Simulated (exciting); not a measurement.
# I L₃-edge absorption of CsI, all-electron BSE, part 2 of 2

Wanted: the near-edge spectrum and the bound core excitons at the I L₃ edge of CsI.

exciting sodium; X-ray absorption, core-level Bethe-Salpeter equation, exchange and statically screened direct term, Tamm-Dancoff, all-electron LAPW+lo PBEsol.

So far. Step 5 (Independent particles): Maxima (height): 12.0 eV (1.03). The spectrum differs from the singlet run by 37 % r.m.s. Moving the earlier curve by +4.8 eV leaves 13 %. The highest maximum lies at 12.0 eV (1.03), against 9.8 eV (1.00). Step 6 (Exchange alone): Maxima (height): 12.0 eV (1.03). The spectrum is that of the independent-particle run within 1 %.

## 8. Shipped basis

Changed against the first singlet run: added local orbitals (Ha) from 0.9 to none.

The input, input.xml:

```
<input>
  <title>CsI</title>
  <structure speciespath="." autormt="false" epslat="1.0e-5">
    <crystal>
      <basevect>8.6298122917 0.0000000000 0.0000000000</basevect>
      <basevect>0.0000000000 8.6298122917 0.0000000000</basevect>
      <basevect>0.0000000000 0.0000000000 8.6298122917</basevect>
    </crystal>
    <species speciesfile="Cs.xml" rmt="2.464">
      <atom coord="0.0000000000 0.0000000000 0.0000000000"/>
    </species>
    <species speciesfile="I.xml" rmt="2.300">
      <atom coord="0.5000000000 0.5000000000 0.5000000000"/>
    </species>
  </structure>
  <groundstate do="skip" xctype="GGA_PBE_SOL" ngridk="3 3 3" rgkmax="7" gmaxvr="14" nempty="8" swidth="0.001" maxscl="100" epsengy="1e-5"/>
  <xs xstype="BSE" ngridk="3 3 3" ngridq="3 3 3" vkloff="0.097 0.273 0.493" rgkmax="7" nempty="49" gqmax="3" lmaxapwwf="5" lmaxemat="3" broad="0.05659" tevout="true">
    <energywindow intv="163.935 165.552" points="439"/>
    <screening screentype="full" nempty="74"/>
    <BSE xas="true" xasspecies="2" xasatom="1" xasedge="L3" bsetype="singlet" nstlxas="1 45"/>
    <qpointset>
      <qpoint>0 0 0</qpoint>
    </qpointset>
    <plan>
      <doonly task="xsgeneigvec"/>
      <doonly task="writepmatxs"/>
      <doonly task="scrgeneigvec"/>
      <doonly task="scrwritepmat"/>
      <doonly task="screen"/>
      <doonly task="scrcoulint"/>
    </plan>
  </xs>
</input>
```

The input, input.xml for the exchange start (cutoff and plan only):

```
  gqmax="2"
  <plan>
    <doonly task="exccoulint"/>
  </plan>
```

The input, input.xml for the last start (plan only):

```
  <plan>
    <doonly task="bse"/>
  </plan>
```

Command:

```sh
$ OMP_NUM_THREADS=1 mpirun -n 4 exciting
$ OMP_NUM_THREADS=1 mpirun -n 4 exciting
$ OMP_NUM_THREADS=4 exciting
```

Numbers of over 12 decimals in the logs are rounded to 6 here.

The program printed:

```text
| EXCITING SODIUM started for task xsgeneigvec ( 301)                          =
One-shot GS runs for BSE calculations
One-shot GS runs for k+qmt/2 grids
Info(xsgeneigvec): Generating eigenvectors for Q-point      1
Info(xsgeneigvec): Generation of eigenvectors finished
| EXCITING SODIUM started for task writepmatxs ( 320)                          =
Info(writepmatxs): Momentum matrix elements finished
| EXCITING SODIUM started for task scrgeneigvec ( 401)                         =
One-shot GS runs for BSE calculations
One-shot GS runs for k+qmt/2 grids
[...]
Info(setup_bse_block): Setting up RR part of hamiltonian
Info(setup_bse_block): Singlet spin state
Info(bse): Diagonalizing RR Hamiltonian (TDA)
Info(bse): Invoking Lapack routine ZHEEVR
      4860 eigen solutions found in the interval:
         i1=       1 i2=    4860
Info(bse): Writing excition energies and oscillator strengths to text file.
Info(makespectrum_dist): Making spectrum using formula for coupling with time reversed AR basis.
Info(makespectrum_dist): Using formalism for vanishing momentum transfer.
Info(writederived): Writing quantities derived from the macroscopic dielectric function.
Info(bselauncher): Spectrum finished for iqmt=  1
Info(bselauncher): All done for BSE type singlet
```

Wall time 9.3 min (4 MPI ranks of Arm Neoverse V2, shared host).

Against the singlet run the r.m.s. difference is 2 %. The highest maximum lies at 10.1 eV (0.99), against 9.8 eV (1.00). The first bright state moves from -0.75 to -0.71 eV. 

| E (eV) | first run | this run |
| --- | --- | --- |
| -11.0 | 0.03 | 0.03 |
| -10.0 | 0.04 | 0.04 |
| -9.0 | 0.04 | 0.04 |
| -8.0 | 0.05 | 0.05 |
| -7.0 | 0.06 | 0.06 |
| -6.0 | 0.08 | 0.07 |
| -5.0 | 0.10 | 0.09 |
| -4.0 | 0.13 | 0.13 |
| -3.0 | 0.19 | 0.18 |
| -2.0 | 0.30 | 0.29 |
| -1.0 | 0.50 | 0.48 |
| 0.0 | 0.68 | 0.67 |
| 1.0 | 0.73 | 0.72 |
| 2.0 | 0.72 | 0.71 |
| 3.0 | 0.75 | 0.74 |
| 4.0 | 0.85 | 0.84 |
| 5.0 | 0.91 | 0.91 |
| 6.0 | 0.90 | 0.90 |
| 7.0 | 0.92 | 0.92 |
| 8.0 | 0.94 | 0.94 |
| 9.0 | 0.96 | 0.95 |
| 10.0 | 1.00 | 0.99 |
| 11.0 | 0.91 | 0.93 |
| 12.0 | 0.80 | 0.82 |
| 13.0 | 0.74 | 0.76 |
| 14.0 | 0.69 | 0.70 |
| 15.0 | 0.68 | 0.66 |
| 16.0 | 0.65 | 0.64 |
| 17.0 | 0.61 | 0.62 |
| 18.0 | 0.59 | 0.58 |
| 19.0 | 0.61 | 0.59 |
| 20.0 | 0.65 | 0.64 |
| 21.0 | 0.62 | 0.62 |

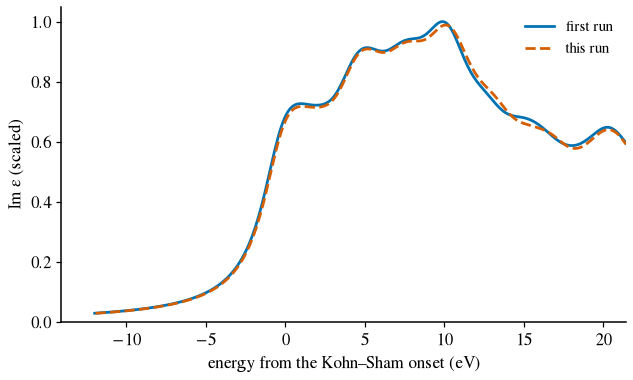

This run beside the first singlet run.

## 9. The levels of theory side by side

| level | curve passes 0.15 (eV) | highest maximum (eV) | its height |
| --- | --- | --- | --- |
| IP | -0.3 | 12.0 | 1.03 |
| RPA | -0.3 | 12.0 | 1.03 |
| singlet | -3.6 | 9.8 | 1.00 |

| E (eV) | IP | RPA | singlet |
| --- | --- | --- | --- |
| -12.0 | 0.02 | 0.02 | 0.03 |
| -11.0 | 0.02 | 0.02 | 0.03 |
| -10.0 | 0.02 | 0.02 | 0.04 |
| -9.0 | 0.03 | 0.03 | 0.04 |
| -8.0 | 0.03 | 0.03 | 0.05 |
| -7.0 | 0.03 | 0.03 | 0.06 |
| -6.0 | 0.04 | 0.04 | 0.08 |
| -5.0 | 0.04 | 0.04 | 0.10 |
| -4.0 | 0.05 | 0.05 | 0.13 |
| -3.0 | 0.07 | 0.07 | 0.19 |
| -2.0 | 0.08 | 0.08 | 0.30 |
| -1.0 | 0.12 | 0.12 | 0.50 |
| 0.0 | 0.17 | 0.17 | 0.68 |
| 1.0 | 0.26 | 0.26 | 0.73 |
| 2.0 | 0.36 | 0.36 | 0.72 |
| 3.0 | 0.43 | 0.43 | 0.75 |
| 4.0 | 0.46 | 0.46 | 0.85 |
| 5.0 | 0.53 | 0.53 | 0.91 |
| 6.0 | 0.64 | 0.64 | 0.90 |
| 7.0 | 0.70 | 0.70 | 0.92 |
| 8.0 | 0.74 | 0.74 | 0.94 |
| 9.0 | 0.81 | 0.81 | 0.96 |
| 10.0 | 0.88 | 0.88 | 1.00 |
| 11.0 | 0.98 | 0.98 | 0.91 |
| 12.0 | 1.03 | 1.03 | 0.80 |
| 13.0 | 1.00 | 1.00 | 0.74 |
| 14.0 | 0.96 | 0.96 | 0.69 |
| 15.0 | 0.90 | 0.90 | 0.68 |
| 16.0 | 0.85 | 0.85 | 0.65 |
| 17.0 | 0.82 | 0.82 | 0.61 |
| 18.0 | 0.79 | 0.79 | 0.59 |
| 19.0 | 0.77 | 0.77 | 0.61 |
| 20.0 | 0.78 | 0.78 | 0.65 |
| 21.0 | 0.84 | 0.84 | 0.62 |

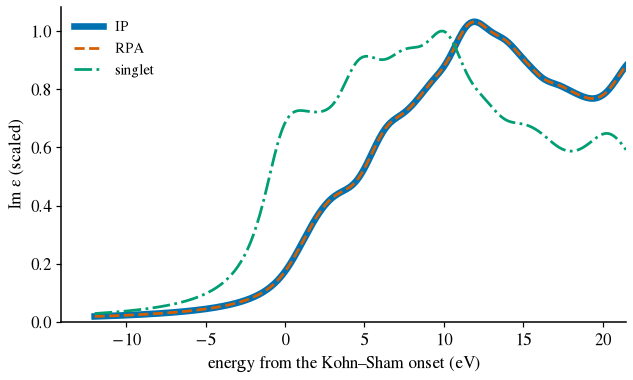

The spectrum at each level.

## 10. Results

* absorber and edge: I L₃, atom 2
* surroundings: 8 Cs at 3.95 Å (cubic, site symmetry m-3m)
* first bright state: -0.75 eV from the Kohn–Sham onset, on this mesh
* highest maximum: 9.8 eV
* cost of the BSE run: 9.3 min on 4 MPI ranks of Arm Neoverse V2, shared host; the last task ran on as many threads

Is a core exciton bound? Yes on this mesh: the first bright state (over 5 % of the brightest) lies at -0.75 eV from the Kohn–Sham onset and at -1.27 eV from the lowest bare transition of its own mesh. Changing the cutoff of the screened term (bohr⁻¹) from 3 to 4 alters the spectrum by 3 % r.m.s. Changing the added local orbitals (Ha) from 0.9 to none alters the spectrum by 2 % r.m.s. Exchange alone changes the independent-particle spectrum by 0.0 % r.m.s. Binding energies aren't converged on 27 k points, and fine structure above the first lines is partly noise of the mesh. Exchange and the short-range direct term aren't converged in the kernel cutoff. The zero comes from the unshifted 3×3×3 ground-state mesh; it is exact only where the band minimum lies on that mesh. The conduction states carry no spin here, so the exchange coupling to the spinor core hole is only partly held. This core level is treated alone, with no coupling to its spin–orbit partner. The Kohn–Sham onset, 4473 eV, is no photon energy (tabulated edge of the element: 4557 eV): the scale needs a rigid shift. Bands and screening come from semilocal DFT, whose small gap overscreens. Vibrations and energy-dependent lifetimes are left out. The structure is a published determination, not relaxed.

[Banner, clock and machine lines of the logs are left out without a mark of their own.]

[Logs are printed without paths, hosts, clocks, repeated set-up lines and the standing remarks that a program may print on its own settings, such as how far it seeks lower states.]

[Hosts, paths, dates, database ids (printed as entryN), source tags and the programs' standing remarks are cut or masked in the printed files.]
